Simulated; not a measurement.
# Single-point calculation of Ti$_{3}$Al (charge +0.1)

Ti$_{3}$Al (Fm-3m, 4 atoms in the cell, total charge +0.1), computed with DFT PBE, scalar-relativistic, plane waves, PAW, spin-polarised.

The structure derives from a Materials Project entry. Figures and captions count atoms from 1; the log counts them from 0 in places.

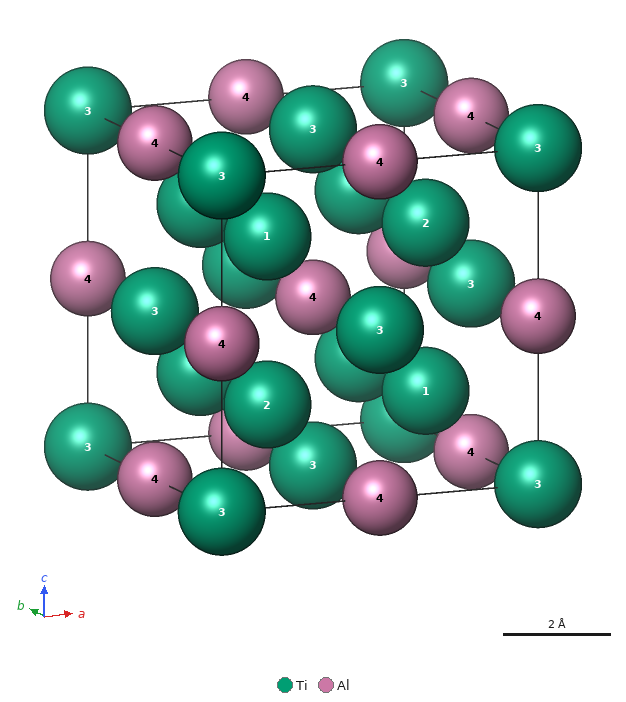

Fig. 1: The input geometry (spheres-only view of the cell 4 times as large as that of the calculation, set on its symmetry axes, seen slightly off an axis; atoms are numbered from 1 in the order of the input).

**Key numbers**

| quantity | value |
| --- | --- |
| outcome | converged |
| space group (tolerance 0.01 Å) | Fm-3m (225) |
| electrons treated | 38.900 |
| free energy | −8038.3422 eV |
| Fermi energy | 11.922 eV |
| gap on the k-point mesh | none (metallic) |
| net moment of the cell | 1.95 μB |
| integrated absolute moment | 2.04 μB |
| pressure | 1.49 GPa |
| largest force (length of the vector) | under 0.001 eV/Å |
| hardware | 2 threads of Intel Xeon @ 2.50GHz (Skylake/Cascade Lake), 32 GiB of memory available, shared host |
| wall time | 26 s (CPU time 51 s) |
| peak memory | 0.59 GiB |

**Input file**
```yaml
crystal:
  lattice:
    - [0.0, 3.231781, 3.231781]
    - [3.231781, 0.0, 3.231781]
    - [3.231781, 3.231781, 0.0]
  atoms:
    - { symbol: Ti, position: [0.75, 0.75, 0.75], spin: 0.23 }
    - { symbol: Ti, position: [0.25, 0.25, 0.25], spin: 0.23 }
    - { symbol: Ti, position: [0.0, 0.0, 0.0], spin: 1.03 }
    - { symbol: Al, position: [0.5, 0.5, 0.5], spin: -0.03 }
magnetization:
  spin_polarized: true
total_charge: 0.1
basis:
  ecutwfc: 500
  fft_grid_basis: typed
kpoints:
  mp_grid: { grid: [10, 10, 10] }
hamiltonian:
  xc: pbe
scf:
  occupations: { method: gaussian, width: 0.05 }
output:
  forces: true
  stress: true
  eigenvalues: true
  bader: true
  write_density: true
  volumetric_format: npy
  populations: true
```

Run as:
```bash
dft run input.yaml --threads 2 --pin off --max-ram 4096MiB --backend cpu --events-out ev --progress --plain --runs-dir out
```

**Log**
```
Engine: dft, x86_64-unknown-linux-gnu
Pseudopotentials: kind: paw
Pseudopotential: Ti, paw, valence charge 12, recommended cutoff 420 eV (normal), Ti.paw
Pseudopotential: Al, paw, valence charge 3, recommended cutoff 420 eV (normal), Al.paw
Functional definition: PBE
  parameter kappa = 0.804
  parameter beta = 0.06672455060314922
  exchange = pbe_x(kappa = kappa, mu = beta*pi^2/3)
  correlation = pbe_c(beta = beta)
Crystal: 4 atoms, lattice volume = 67.508 Å³
Basis set: ecut = 500 eV, 1687 PW (Γ), exchange–correlation on 72×72×72 points (8 copies of the dense FFT grid, shifted against one another)
Bands: 25, of which v1, the nominal top of the filled ones, is band 19 counted from 1 (18 counted from 0)
Symmetry: 48 space group operations
Space group: Fm-3m (ITA 225), of the structure as read, at distance tolerance 4.1e-5 Å
Magnetic group: BNS 225.116 (UNI 1618), of the structure as read, at distance tolerance 4.1e-5 Å
k-points: 47 of 1000
Non-local potential: Ti, projectors of the file, l = 0: 3, l = 1: 2, l = 2: 3, l = 3: 1
Non-local potential: Al, projectors of the file, l = 0: 2, l = 1: 2, l = 2: 1
PAW form: soft (Blöchl's): semilocal exchange-correlation on the pseudo side does not see the compensation charge
PAW one-centre angular grid: Ti, 590 points (default); XC on 64 Gauss nodes
PAW one-centre angular grid: Al, 110 points (default); XC on 64 Gauss nodes
Initial density: superposition of atomic densities (chi_scale 0.1, normalization cell)
Starting moments: Σ|m| = 1.52 μB on 4 of 4 sites
Initial wavefunctions: pseudopotential atomic-orbital guess
Functional: x = pbe(κ = 0.804, μ = 0.2195149727645171), c = pbe(β = 0.06672455060314922)
SCF iter   1: F=—  HF=-8037.444901 eV  |F-HF|=—  |Δ(HF+E_count)|=         —  Δρ=3.05e-2 (↑3.05e-2 ↓1.63e-2)  dr2=1.23e0  dr2_m=1.09e-1  M=0.934 μB ∫|m|=0.984 μB  β_m=0.30  ethr=3.10e-3  ⟨swp⟩=4.5  Hψ=9370  notcnv=0
Mixer restart at iter 1: flushing history
preconditioner: auto → Kerker (q_TF=auto, 2.489 Å⁻¹)  [metal: Δε(μ)=0.001 eV  Ē_g=3.467 eV  σ=0.050 eV  W_gap=0.01  n_scr=14 (ndim 8)  ℏωp=17.4 eV  f_vac=0.000  D(μ)=5.96/eV (n_scr^D=64)]
spin=Collinear: Kerker preconditioning applied to the charge; magnetization (m = ρ↑ − ρ↓) channel mixes plain (no charge-response kernel on spin).
SCF iter   2: F=—  HF=-8037.649944 eV  |F-HF|=—  |Δ(HF+E_count)|=   2.05e-1  Δρ=1.78e-2 (↑1.78e-2 ↓1.05e-2)  dr2=4.63e-1  dr2_m=3.44e-2  M=1.113 μB ∫|m|=1.158 μB  β_m=0.50  ethr=3.10e-3  ⟨swp⟩=2.0  Hψ=3555  notcnv=0  defer=53
SCF iter   3: F=—  HF=-8038.222207 eV  |F-HF|=—  |Δ(HF+E_count)|=   5.72e-1  Δρ=7.09e-3 (↑7.09e-3 ↓5.07e-3)  dr2=5.95e-2  dr2_m=1.20e-2  M=1.514 μB ∫|m|=1.552 μB  β_m=0.75  ethr=1.19e-3  ⟨swp⟩=2.2  Hψ=3466  notcnv=0  defer=53
SCF iter   4: F=—  HF=-8038.337507 eV  |F-HF|=—  |Δ(HF+E_count)|=   1.15e-1  Δρ=3.01e-3 (↑2.94e-3 ↓3.01e-3)  dr2=5.13e-3  dr2_m=4.48e-3  M=1.827 μB ∫|m|=1.879 μB  β_m=0.87  ethr=1.53e-4  ⟨swp⟩=2.4  Hψ=3711  notcnv=0  defer=55
SCF iter   5: F=—  HF=-8038.340097 eV  |F-HF|=—  |Δ(HF+E_count)|=   2.59e-3  Δρ=2.82e-3 (↑2.82e-3 ↓7.98e-4)  dr2=5.91e-3  dr2_m=1.50e-3  M=1.924 μB ∫|m|=1.997 μB  β_m=0.76  ethr=1.32e-5  ⟨swp⟩=2.2  Hψ=4866  notcnv=0  defer=63
SCF iter   6: F=—  HF=-8038.342044 eV  |F-HF|=—  |Δ(HF+E_count)|=   1.95e-3  Δρ=4.92e-4 (↑2.32e-4 ↓4.92e-4)  dr2=1.72e-4  dr2_m=6.74e-5  M=1.942 μB ∫|m|=2.019 μB  β_m=0.88  ethr=1.32e-5  ⟨swp⟩=2.6  Hψ=4377  notcnv=0  defer=65
SCF iter   7: F=—  HF=-8038.342133 eV  |F-HF|=—  |Δ(HF+E_count)|=   8.85e-5  Δρ=2.96e-4 (↑2.96e-4 ↓1.88e-4)  dr2=1.88e-5  dr2_m=3.48e-5  M=1.943 μB ∫|m|=2.024 μB  β_m=0.94  ethr=4.42e-7  ⟨swp⟩=2.1  Hψ=3037  notcnv=0  defer=65
SCF iter   8: F=—  HF=-8038.342154 eV  |F-HF|=—  |Δ(HF+E_count)|=   2.07e-5  Δρ=7.15e-5 (↑7.15e-5 ↓2.70e-5)  dr2=4.89e-6  dr2_m=9.62e-7  M=1.948 μB ∫|m|=2.032 μB  β_m=0.97  ethr=4.84e-8  ⟨swp⟩=2.9  Hψ=4360  notcnv=0  defer=64
SCF iter   9: F=—  HF=-8038.342154 eV  |F-HF|=—  |Δ(HF+E_count)|=   6.00e-7  Δρ=1.55e-5 (↑7.35e-6 ↓1.55e-5)  dr2=1.65e-7  dr2_m=6.13e-8  M=1.949 μB ∫|m|=2.032 μB  β_m=0.99  ethr=1.26e-8  ⟨swp⟩=2.5  Hψ=3723  notcnv=0  defer=63
SCF iter  10: F=—  HF=-8038.342154 eV  |F-HF|=—  |Δ(HF+E_count)|=   1.89e-7  Δρ=2.48e-6 (↑1.14e-6 ↓2.48e-6)  dr2=3.19e-9  dr2_m=1.64e-9  M=1.949 μB ∫|m|=2.032 μB  β_m=0.99  ethr=4.23e-10  ⟨swp⟩=3.0  Hψ=4241  notcnv=0  defer=63
SCF iter  11: F=-8038.342154 eV  HF=-8038.342154 eV  |F-HF|=1.28e-8  |Δ(HF+E_count)|=   2.04e-9  Δρ=2.16e-6 (↑2.16e-6 ↓1.50e-6)  dr2=1.39e-8  dr2_m=2.55e-10  M=1.949 μB ∫|m|=2.032 μB  ethr=8.21e-12  ⟨swp⟩=3.7  Hψ=7908  notcnv=0
SCF 1 converged in 11 iterations: F = -8038.342154 eV  dr2 = 1.39e-8
  greatest PAW one-centre occupation: 0.999 electrons in one spin orbital (limit 2), on the Ti atom at site 2 (counted from 0), in its partial waves of l = 0
```

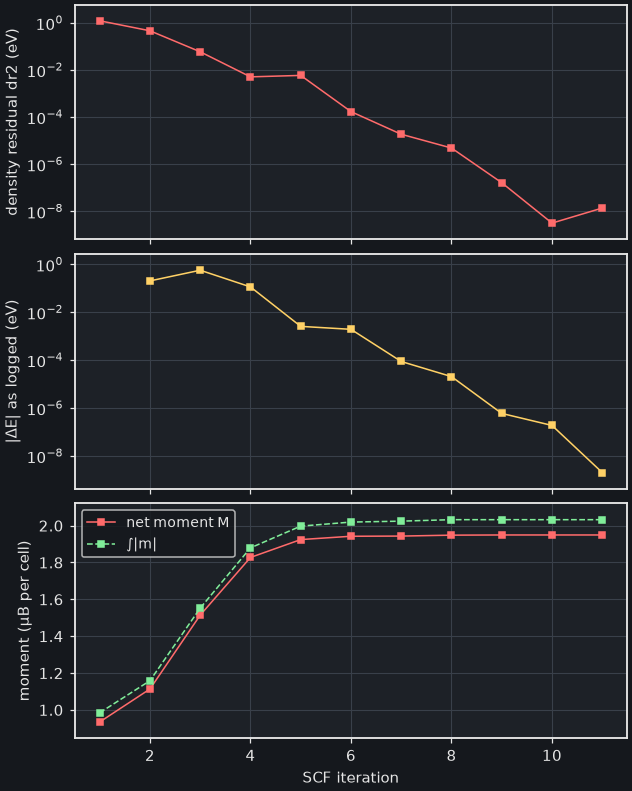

Fig. 2: Convergence of the self-consistent field: density residual dr2, size of the energy change and magnetic moment against the SCF iteration. The residual comes down, with one marked jump up, by a factor of about 4, at step 11. The net moment goes from 0.9 to 1.9 μB per cell.

```
SCF converged after 11 iterations
Magnetization: 1.9489 μB (20.4244 up, 18.4756 down)
Absolute magnetization: 2.0395 μB (∫|ρ↑−ρ↓|, with the PAW one-centre terms)
Spin contamination: 0.1016 ħ² per cell (⟨S²⟩ above its minimum at these occupations)
Per-site moments (μB) at R_I (Å): [(0.23987238164044447, 1.1545068337554991), (0.2398723816404442, 1.1545068337554991), (1.039515289540717, 1.1545068337554991), (-0.02843249244134464, 1.1545068337554991)]
Free energy (F): -8038.342154 eV
Harris-Foulkes:  -8038.342154 eV  (|F-HF|=1.28e-8)
Internal energy: -8038.336739 eV  (E = F + TS)
E sigma→0 (E₀):  -8038.339447 eV
Entropy (-TS):   -0.005415 eV (-1.354 meV/atom)
Fermi energy:    11.921680 eV
--- Per-component energies (eV) ---
  E_band       = -492.933514
  E_kinetic    = 839.804826
  E_local      = -2821.062827  (includes V_loc(G=0)·N_el)
  E_nonlocal   = 36.048826
  E_hartree    = 1182.068797
  E_xc         = -331.645620
  E_vxc        = -394.125585  (∫ρ·V_xc dr)
  E_paw        = -3611.155116  (= ΣΔE_a)
  E_vpaw       = -517.736924  (= ΣTr[D̂ρ^β])
  E_aug_tail   = 0.000267  (compensation charges beyond the density's cutoff)
  E_ewald      = -3332.395894
  E_smearing   = -0.005415  (= −TS)
  E_closure    = -0.000000  (closes the sum)
  E_deformation_potential = 2.109216  (in the stress; not in F)
  Σ components = -8038.342154   (vs F -8038.342154, Δ=0.00e0)
--- Forces (eV/Å), atoms counted from 1 ---
  atom   1  Ti    -0.00000000     0.00000000     0.00000000
  atom   2  Ti    -0.00000000    -0.00000000     0.00000000
  atom   3  Ti    -0.00000000     0.00000000     0.00000000
  atom   4  Al     0.00000000    -0.00000000    -0.00000000
  max |Σ_I F_I| component: 2.78e-17 eV/Å
--- Stress (GPa, compression-positive) ---
        1.487722       0.000000       0.000000
        0.000000       1.487722       0.000000
       -0.000000      -0.000000       1.487722
  P = ⅓ Tr σ = 1.4877 GPa (14.877 kbar)
--- Band table (eV; the first three rows and the last of 94) ---
  k-point 0 ↑: bands = ["-44.8145", "-44.7129", "-44.6274", "-21.1599", "-21.1599", "-21.1599", "-21.0596", "-21.0596", "-21.0596", "-20.7944", "-20.7944", "-20.7944", "4.3822", "10.1551", "10.1551", "10.1551", "10.2337", "10.2337", "11.5619", "11.5619", "11.5619", "14.0551", "14.0551", "14.0551", "14.7343"]
  k-point 1 ↑: bands = ["-44.8108", "-44.7137", "-44.6303", "-21.1745", "-21.1692", "-21.1692", "-21.0515", "-21.0515", "-21.0362", "-20.8042", "-20.7932", "-20.7932", "4.4999", "10.0110", "10.0228", "10.0228", "10.4628", "10.4628", "11.4967", "11.5459", "11.5459", "13.8524", "13.9362", "13.9362", "14.7070"]
  k-point 2 ↑: bands = ["-44.8005", "-44.7161", "-44.6383", "-21.1928", "-21.1886", "-21.1886", "-21.0353", "-21.0353", "-20.9973", "-20.8273", "-20.7902", "-20.7902", "4.8426", "9.6104", "9.9561", "9.9561", "10.7923", "10.7923", "11.2929", "11.5158", "11.5158", "13.5024", "13.6395", "13.6395", "14.6557"]
  k-point 46 ↓: bands = ["-44.5348", "-44.5312", "-43.7816", "-20.9566", "-20.8831", "-20.8821", "-20.8191", "-20.7386", "-20.7347", "-20.0500", "-20.0259", "-20.0035", "6.9401", "8.8866", "9.4134", "10.1176", "11.1387", "11.8340", "11.8458", "12.4873", "12.6891", "12.9343", "13.0718", "13.7555", "14.4086"]
--- Löwdin populations: 4 sites ---
  site symbol       q [e]    m [muB]
     0     Ti     11.5228     0.2780
     1     Ti     11.5228     0.2780
     2     Ti     11.6841     1.3418
     3     Al      3.8655    -0.0277
  spilling = 0.007834 (of n_electrons = 38.900000)
--- Bader charges: 4 sites ---
  site symbol  charge [e]  shift [e]    m [muB]
     0     Ti      0.5012     0.0005     0.3298
     1     Ti      0.5012     0.0005     0.3298
     2     Ti      0.2341     0.0002     1.2751
     3     Al     -1.1365     0.0007     0.0142
  estimated error of the sums over rays = 2.6e-4 e
```

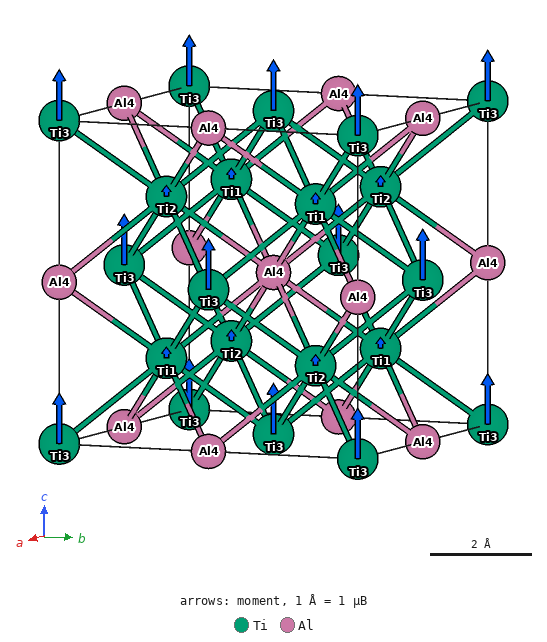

Fig. 3: Magnetic moments of the sites as blue arrows (ball-and-stick view of the cell 4 times as large as that of the calculation, set on its symmetry axes, seen slightly off an axis; atoms are numbered from 1 in the order of the input); small moments hardly show. The run is collinear, so the axis drawn is arbitrary. Site moments: Ti3 (1.04 μB); Ti1, Ti2 (0.24 μB). They are counted near the atoms and needn't add up to the moment of the cell.

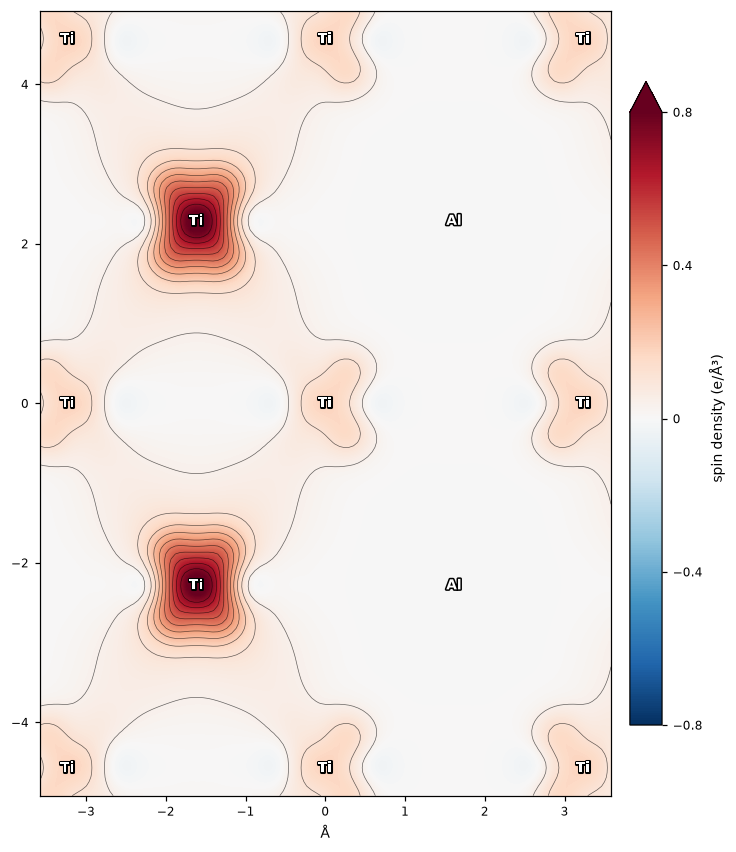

Fig. 4: Spin density (up minus down) on the (110) plane of the conventional cell. Atoms in the plane: Ti and Al. The cell of the calculation (4 atoms) carries 1.9 μB net. Core electrons are frozen (PAW), so the fields are smoothed inside the atomic spheres.
